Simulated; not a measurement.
## Single-point calculation of MgCd$_{3}$O

The run: single-point calculation of MgCd$_{3}$O (Pm-3m, 5 atoms in the cell). Method and program: DFT PBE, scalar-relativistic, plane waves, PAW, spin-polarised.

The structure was made by a generator, so it may or may not be a known phase. Figures and captions count atoms from 1; the log counts them from 0 in places.

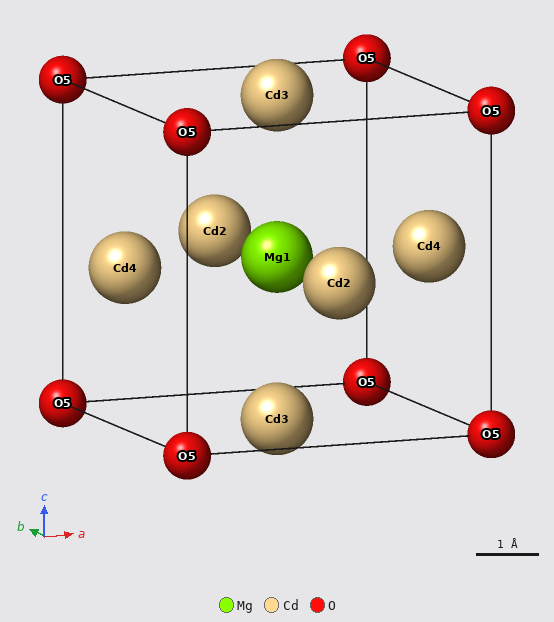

**Figure 1.** The structure as given in the input (ball-and-stick view of the cell of the calculation, seen slightly off an axis; atoms are numbered from 1 in the order of the input). An atom can appear more than once, as a periodic image.

## Input
```yaml
crystal:
  lattice:
    - [5.3757863519, 0.0, 0.0]
    - [0.0, 5.3757863519, 0.0]
    - [0.0, 0.0, 5.3757863519]
  atoms:
    - { symbol: Mg, position: [0.5, 0.5, 0.5] }
    - { symbol: Cd, position: [0.5, 0.0, 0.5] }
    - { symbol: Cd, position: [0.5, 0.5, 0.0] }
    - { symbol: Cd, position: [0.0, 0.5, 0.5] }
    - { symbol: O, position: [0.0, 0.0, 0.0], spin: 1.0 }
basis:
  ecutwfc: 420
kpoints:
  mp_grid: { grid: [4, 4, 4] }
hamiltonian:
  xc: pbe
scf:
  occupations: { method: gaussian, width: 0.1 }
  lower_state_search: "off"
output:
  forces: true
  stress: true
  eigenvalues: true
  populations: true
magnetization:
  spin_polarized: true
```

Hardware: 1 thread of Intel Xeon @ 2.50GHz (Skylake/Cascade Lake), 189 GiB of memory available, shared host.

Launch command:
```bash
dft run input.yaml --threads 1 --pin off --max-ram 2560MiB --backend cpu --events-out ev --progress --plain --runs-dir out
```

## Log
```
Engine: dft, x86_64-unknown-linux-gnu
Pseudopotentials: kind: paw
Pseudopotential: Mg, paw, valence charge 10, recommended cutoff 420 eV (normal), Mg.paw
Pseudopotential: Cd, paw, valence charge 20, recommended cutoff 420 eV (normal), Cd.paw
Pseudopotential: O, paw, valence charge 6, recommended cutoff 420 eV (normal), O.paw
Functional definition: PBE
  parameter kappa = 0.804
  parameter beta = 0.06672455060314922
  exchange = pbe_x(kappa = kappa, mu = beta*pi^2/3)
  correlation = pbe_c(beta = beta)
Crystal: 5 atoms, lattice volume = 155.355 Å³
Basis set: ecut = 420 eV, 2969 PW (Γ), exchange–correlation on 72×72×72 points (8 copies of the dense FFT grid, shifted against one another)
Bands: 47, of which v1, the nominal top of the filled ones, is band 38 counted from 1 (37 counted from 0)
Symmetry: 48 space group operations
Space group: Pm-3m (ITA 221), of the structure as read, at distance tolerance 5.4e-5 Å
Magnetic group: BNS 221.92 (UNI 1594), of the structure as read, at distance tolerance 5.4e-5 Å
k-points: 10 of 64
Non-local potential: Mg, projectors of the file, l = 0: 3, l = 1: 2, l = 2: 1
Non-local potential: Cd, projectors of the file, l = 0: 3, l = 1: 2, l = 2: 2, l = 3: 1
Non-local potential: O, projectors of the file, l = 0: 2, l = 1: 2, l = 2: 1
PAW form: soft (Blöchl's): semilocal exchange-correlation on the pseudo side does not see the compensation charge
PAW one-centre angular grid: Mg, 110 points (default); XC on 64 Gauss nodes
PAW one-centre angular grid: Cd, 590 points (default); XC on 64 Gauss nodes
PAW one-centre angular grid: O, 110 points (default); XC on 64 Gauss nodes
Starting moments: Σ|m| = 1 μB on 1 of 5 sites
Initial wavefunctions: pseudopotential atomic-orbital guess
Functional: x = pbe(κ = 0.804, μ = 0.2195149727645171), c = pbe(β = 0.06672455060314922)
SCF iter   1: F=—  HF=-27257.192644 eV  |F-HF|=—  |Δ(HF+E_count)|=         —  Δρ=1.05e-1 (↑1.05e-1 ↓8.79e-2)  dr2=1.10e2  dr2_m=1.10e-1  M=0.991 μB ∫|m|=0.991 μB  β_m=0.30  ethr=3.10e-3  ⟨swp⟩=7.9  Hψ=3773  notcnv=0  defer=1
preconditioner: auto → none  [metal: Δε(μ)=0.092 eV  Ē_g=11.124 eV  σ=0.100 eV  W_gap=0.40  n_scr=32 (ndim 8)  ℏωp=19.8 eV  f_vac=0.181  D(μ)=3.43/eV (n_scr^D=18)  sad-step TF]
SCF iter   2: F=—  HF=-27251.092200 eV  |F-HF|=—  |Δ(HF+E_count)|=    6.10e0  Δρ=7.05e-2 (↑3.78e-2 ↓7.05e-2)  dr2=2.12e1  dr2_m=4.43e-1  M=0.080 μB ∫|m|=0.215 μB  β_m=0.30  ethr=3.10e-3  ⟨swp⟩=4.0  Hψ=1986  notcnv=0  defer=50
preconditioner: auto → Kerker (q_TF=auto, 2.422 Å⁻¹)  [metal: Δε(μ)=0.072 eV  Ē_g=10.929 eV  σ=0.100 eV  W_gap=0.38  n_scr=32 (ndim 8)  ℏωp=19.8 eV  f_vac=0.125  D(μ)=2.66/eV (n_scr^D=18)]
spin=Collinear: Kerker preconditioning applied to the charge; magnetization (m = ρ↑ − ρ↓) channel mixes plain (no charge-response kernel on spin).
SCF iter   3: F=—  HF=-27248.878911 eV  |F-HF|=—  |Δ(HF+E_count)|=    2.21e0  Δρ=1.75e-2 (↑1.75e-2 ↓7.91e-3)  dr2=1.01e0  dr2_m=1.12e-1  M=0.865 μB ∫|m|=1.059 μB  β_m=1.00  ethr=3.10e-3  ⟨swp⟩=2.1  Hψ=1633  notcnv=0  defer=66
SCF iter   4: F=—  HF=-27248.895454 eV  |F-HF|=—  |Δ(HF+E_count)|=   1.65e-2  Δρ=3.89e-2 (↑6.98e-3 ↓3.89e-2)  dr2=5.47e0  dr2_m=5.47e-1  M=1.803 μB ∫|m|=1.898 μB  β_m=1.00  ethr=1.33e-3  ⟨swp⟩=2.9  Hψ=1549  notcnv=0  defer=48
SCF iter   5: F=—  HF=-27248.450636 eV  |F-HF|=—  |Δ(HF+E_count)|=   4.45e-1  Δρ=1.77e-2 (↑9.08e-3 ↓1.77e-2)  dr2=2.49e-1  dr2_m=2.25e-1  M=0.949 μB ∫|m|=1.317 μB  β_m=0.30  ethr=1.33e-3  ⟨swp⟩=3.1  Hψ=1491  notcnv=0  defer=41
SCF iter   6: F=—  HF=-27248.585957 eV  |F-HF|=—  |Δ(HF+E_count)|=   1.35e-1  Δρ=8.65e-3 (↑8.44e-3 ↓8.65e-3)  dr2=1.01e0  dr2_m=6.72e-4  M=1.448 μB ∫|m|=1.692 μB  β_m=1.00  ethr=3.27e-4  ⟨swp⟩=2.0  Hψ=1709  notcnv=0  defer=44
SCF iter   7: F=—  HF=-27248.568659 eV  |F-HF|=—  |Δ(HF+E_count)|=   1.73e-2  Δρ=1.27e-2 (↑5.61e-3 ↓1.27e-2)  dr2=1.55e-1  dr2_m=1.17e-1  M=0.916 μB ∫|m|=1.315 μB  β_m=0.30  ethr=3.27e-4  ⟨swp⟩=2.1  Hψ=1171  notcnv=0  defer=45
SCF iter   8: F=—  HF=-27248.593656 eV  |F-HF|=—  |Δ(HF+E_count)|=   2.50e-2  Δρ=7.79e-3 (↑4.34e-3 ↓7.79e-3)  dr2=5.36e-2  dr2_m=5.12e-2  M=0.931 μB ∫|m|=1.334 μB  β_m=1.00  ethr=2.04e-4  ⟨swp⟩=1.4  Hψ=1085  notcnv=0  defer=42
SCF iter   9: F=—  HF=-27248.620606 eV  |F-HF|=—  |Δ(HF+E_count)|=   2.70e-2  Δρ=2.36e-3 (↑7.42e-4 ↓2.36e-3)  dr2=3.48e-2  dr2_m=1.62e-3  M=0.892 μB ∫|m|=1.295 μB  β_m=0.30  ethr=7.05e-5  ⟨swp⟩=2.0  Hψ=1382  notcnv=0  defer=42
SCF iter  10: F=—  HF=-27248.622329 eV  |F-HF|=—  |Δ(HF+E_count)|=   1.72e-3  Δρ=2.79e-3 (↑9.61e-4 ↓2.79e-3)  dr2=5.05e-2  dr2_m=1.46e-3  M=0.882 μB ∫|m|=1.279 μB  β_m=0.30  ethr=4.57e-5  ⟨swp⟩=1.0  Hψ=980  notcnv=0  defer=42
Mixer restart at iter 10: flushing history
spin-set hold released at iteration 10 (site moments contracting): the magnetisation degrees of freedom join the quasi-Newton model from the next iteration; the mixer history was flushed
SCF iter  11: F=—  HF=-27248.618956 eV  |F-HF|=—  |Δ(HF+E_count)|=   3.37e-3  Δρ=1.31e-3 (↑7.28e-4 ↓1.31e-3)  dr2=3.98e-3  dr2_m=4.50e-4  M=0.936 μB ∫|m|=1.339 μB  β_m=0.27  ethr=4.57e-5  ⟨swp⟩=1.9  Hψ=1237  notcnv=0  defer=42
SCF iter  12: F=—  HF=-27248.618696 eV  |F-HF|=—  |Δ(HF+E_count)|=   2.60e-4  Δρ=4.95e-4 (↑4.95e-4 ↓3.20e-4)  dr2=2.78e-3  dr2_m=5.88e-5  M=0.923 μB ∫|m|=1.328 μB  β_m=0.58  ethr=5.24e-6  ⟨swp⟩=2.0  Hψ=1313  notcnv=0  defer=42
SCF iter  13: F=—  HF=-27248.618577 eV  |F-HF|=—  |Δ(HF+E_count)|=   1.19e-4  Δρ=6.40e-4 (↑1.43e-4 ↓6.40e-4)  dr2=5.74e-4  dr2_m=1.83e-4  M=0.943 μB ∫|m|=1.349 μB  β_m=0.79  ethr=3.65e-6  ⟨swp⟩=2.0  Hψ=1017  notcnv=0  defer=42
SCF iter  14: F=—  HF=-27248.618631 eV  |F-HF|=—  |Δ(HF+E_count)|=   5.45e-5  Δρ=1.30e-4 (↑6.31e-5 ↓1.30e-4)  dr2=4.22e-5  dr2_m=3.57e-6  M=0.944 μB ∫|m|=1.348 μB  β_m=0.74  ethr=7.55e-7  ⟨swp⟩=1.9  Hψ=1147  notcnv=0  defer=42
SCF iter  15: F=—  HF=-27248.618651 eV  |F-HF|=—  |Δ(HF+E_count)|=   1.95e-5  Δρ=3.08e-5 (↑2.01e-5 ↓3.08e-5)  dr2=7.25e-6  dr2_m=5.80e-7  M=0.943 μB ∫|m|=1.348 μB  β_m=0.87  ethr=5.56e-8  ⟨swp⟩=2.0  Hψ=1369  notcnv=0  defer=42
SCF iter  16: F=—  HF=-27248.618653 eV  |F-HF|=—  |Δ(HF+E_count)|=   1.58e-6  Δρ=8.92e-6 (↑6.34e-6 ↓8.92e-6)  dr2=6.17e-7  dr2_m=3.01e-8  M=0.943 μB ∫|m|=1.349 μB  β_m=0.88  ethr=9.54e-9  ⟨swp⟩=2.0  Hψ=1015  notcnv=0  defer=42
SCF iter  17: F=-27248.618653 eV  HF=-27248.618653 eV  |F-HF|=4.45e-8  |Δ(HF+E_count)|=   3.25e-7  Δρ=2.08e-6 (↑1.66e-6 ↓2.08e-6)  dr2=2.87e-8  dr2_m=3.05e-10  M=0.943 μB ∫|m|=1.350 μB  ethr=1.32e-10  ⟨swp⟩=9.1  Hψ=4319  notcnv=0
SCF 1 converged in 17 iterations: F = -27248.618653 eV  dr2 = 2.87e-8
  greatest PAW one-centre occupation: 1.000 electrons in one spin orbital (limit 2), on the Cd atom at site 3 (counted from 0), in its partial waves of l = 0
```

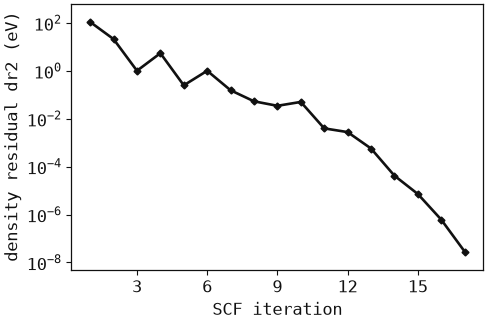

**Figure 2.** Convergence of the self-consistent field: density residual dr2 against the SCF iteration. The residual falls unevenly and jumps up by a factor of two or more 2 times on the way down.

```
SCF converged after 17 iterations
Magnetization: 0.9434 μB (38.4717 up, 37.5283 down)
Absolute magnetization: 1.3527 μB (∫|ρ↑−ρ↓|, with the PAW one-centre terms)
Spin contamination: 0.1477 ħ² per cell (⟨S²⟩ above its minimum at these occupations)
Per-site moments (μB) at R_I (Å): [(-0.007581960278410567, 1.108755935079375), (-0.0025977625575158716, 1.108755935079375), (-0.0025977625575152315, 1.108755935079375), (-0.0025977625575155597, 1.108755935079375), (1.1404891723780315, 1.5680176807509152)]
Free energy (F): -27248.618653 eV
Harris-Foulkes:  -27248.618653 eV  (|F-HF|=4.45e-8)
Internal energy: -27248.587638 eV  (E = F + TS)
E sigma→0 (E₀):  -27248.603146 eV
Entropy (-TS):   -0.031015 eV (-6.203 meV/atom)
Fermi energy:    5.159466 eV
--- Per-component energies (eV) ---
  E_band       = -2092.604279
  E_kinetic    = 1757.464810
  E_local      = -14634.774710  (includes V_loc(G=0)·N_el)
  E_nonlocal   = 240.680676
  E_hartree    = 6506.700077
  E_xc         = -627.922674
  E_vxc        = -789.100009  (∫ρ·V_xc dr)
  E_paw        = -12696.717112  (= ΣΔE_a)
  E_vpaw       = -1680.271776  (= ΣTr[D̂ρ^β])
  E_aug_tail   = 0.002315  (compensation charges beyond the density's cutoff)
  E_ewald      = -7794.021021
  E_smearing   = -0.031015  (= −TS)
  E_closure    = 0.000000  (closes the sum)
  Σ components = -27248.618653   (vs F -27248.618653, Δ=0.00e0)
--- Forces (eV/Å), atoms counted from 1 ---
  atom   1  Mg     0.00000000    -0.00000000    -0.00000000
  atom   2  Cd     0.00000000    -0.00000000     0.00000000
  atom   3  Cd     0.00000000    -0.00000000    -0.00000000
  atom   4  Cd     0.00000000    -0.00000000    -0.00000000
  atom   5  O     -0.00000000     0.00000000    -0.00000000
  max |Σ_I F_I| component: 3.18e-28 eV/Å
--- Stress (GPa, compression-positive) ---
        0.501275       0.000000       0.000000
        0.000000       0.501275       0.000000
        0.000000       0.000000       0.501275
  P = ⅓ Tr σ = 0.5013 GPa (5.013 kbar)
--- Band table (eV; the first three rows and the last of 20) ---
  k-point 0 ↑: bands = ["-97.4925", "-97.4924", "-97.4924", "-70.9427", "-58.6227", "-58.6227", "-58.6227", "-58.5098", "-58.5098", "-58.5098", "-58.5097", "-58.5097", "-58.5097", "-37.6981", "-37.6981", "-37.6981", "-11.1417", "-4.0132", "-3.5982", "-3.5982", "-3.5982", "-3.4956", "-3.4956", "-3.3041", "-3.3041", "-3.2231", "-3.2231", "-3.2231", "-3.1985", "-3.1985", "-3.1985", "-3.1091", "-0.3765", "3.3801", "3.3801", "3.3801", "4.4628", "4.4628", "5.1041", "5.1041", "5.1041", "9.1716", "10.5119", "10.5119", "10.5119", "11.4014", "11.4014"]
  k-point 1 ↑: bands = ["-97.4925", "-97.4924", "-97.4924", "-70.9427", "-58.6227", "-58.6227", "-58.6227", "-58.5099", "-58.5098", "-58.5098", "-58.5097", "-58.5097", "-58.5097", "-37.6984", "-37.6981", "-37.6981", "-11.1408", "-3.9410", "-3.5943", "-3.5494", "-3.5494", "-3.5361", "-3.4949", "-3.2994", "-3.2847", "-3.2847", "-3.2778", "-3.2231", "-3.2023", "-3.2005", "-3.2005", "-3.1315", "-0.1918", "2.6093", "3.4447", "3.4447", "3.7447", "4.5463", "5.2639", "5.2639", "6.5619", "9.4467", "9.4467", "9.6149", "10.0771", "10.5227", "11.0754"]
  k-point 2 ↑: bands = ["-97.4925", "-97.4924", "-97.4924", "-70.9427", "-58.6227", "-58.6227", "-58.6227", "-58.5099", "-58.5098", "-58.5098", "-58.5098", "-58.5098", "-58.5097", "-37.6987", "-37.6981", "-37.6981", "-11.1398", "-3.8461", "-3.5991", "-3.5904", "-3.4941", "-3.4258", "-3.4258", "-3.4213", "-3.4213", "-3.2947", "-3.2374", "-3.2230", "-3.2063", "-3.2022", "-3.2022", "-3.1679", "0.0947", "1.7970", "3.5078", "3.5078", "3.6353", "4.6396", "5.4730", "5.4730", "7.4811", "8.6495", "8.6495", "9.0059", "9.5175", "11.0343", "11.0343"]
  k-point 9 ↓: bands = ["-97.4921", "-97.4921", "-97.4921", "-70.9451", "-58.6222", "-58.6205", "-58.6205", "-58.5105", "-58.5105", "-58.5105", "-58.5094", "-58.5094", "-58.5094", "-37.7013", "-37.7013", "-37.7013", "-9.3561", "-3.6989", "-3.6989", "-3.6989", "-3.4153", "-3.4153", "-3.4153", "-3.4093", "-3.4093", "-3.4093", "-3.2973", "-3.1702", "-3.1702", "-3.1619", "-3.1619", "-3.1619", "1.6910", "2.5610", "2.5610", "2.5610", "4.4283", "4.4283", "4.4283", "6.9351", "6.9351", "6.9351", "10.8852", "10.8852", "11.6293", "13.7057", "13.7057"]
--- Löwdin populations: 5 sites ---
  site symbol       q [e]    m [muB]
     0     Mg      9.3484    -0.0017
     1     Cd     19.6687     0.0101
     2     Cd     19.6687     0.0101
     3     Cd     19.6687     0.0101
     4      O      6.7104     1.1433
  spilling = 0.012304 (of n_electrons = 76.000000)
```

## File populations.tsv
```
# site	symbol	l	j	q_up	q_dn
# orbitals = lowdin
# n_electrons = 76.000000
# spilling = 0.012304
0	Mg	0_2S	-	0.999251	0.999245
0	Mg	0_3S	-	0.674154	0.675839
0	Mg	1_2P	-	2.999972	2.999968
1	Cd	0_4S	-	0.999385	0.999387
1	Cd	0_5S	-	0.844342	0.834497
1	Cd	1_4P	-	2.999663	2.999659
1	Cd	2_4D	-	4.996006	4.995752
2	Cd	0_4S	-	0.999385	0.999387
2	Cd	0_5S	-	0.844342	0.834497
2	Cd	1_4P	-	2.999663	2.999659
2	Cd	2_4D	-	4.996006	4.995752
3	Cd	0_4S	-	0.999385	0.999387
3	Cd	0_5S	-	0.844342	0.834497
3	Cd	1_4P	-	2.999663	2.999659
3	Cd	2_4D	-	4.996006	4.995752
4	O	0_2S	-	0.999260	0.997881
4	O	1_2P	-	2.927616	1.785659
```

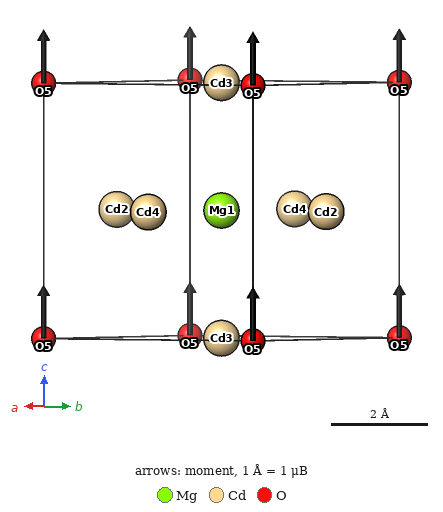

**Figure 3.** Magnetic moments of the sites as black arrows (ball-and-stick view of the cell of the calculation, seen at an oblique angle; atoms are numbered from 1 in the order of the input); small moments hardly show. The run is collinear, so the axis drawn is arbitrary. Site moments: O5 (1.14 μB). They are counted near the atoms and needn't add up to the moment of the cell.

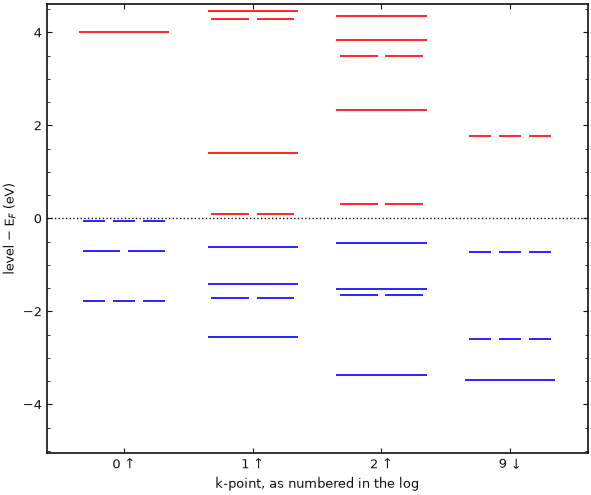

**Figure 4.** Kohn–Sham levels near the Fermi level (dotted) at the few k-points that the log prints; levels within 0.02 eV of each other stand side by side. The system is metallic on the full mesh.

## Key numbers

- outcome: converged
- space group (tolerance 0.01 Å): Pm-3m (221)
- electrons treated: 76
- free energy: −27248.6187 eV
- Fermi energy: 5.159 eV
- gap on the k-point mesh: none (metallic)
- net moment of the cell: 0.94 μB
- integrated absolute moment: 1.35 μB
- pressure: 0.50 GPa
- largest force (length of the vector): under 0.001 eV/Å
- wall time: 27 s
- peak memory: 0.47 GiB
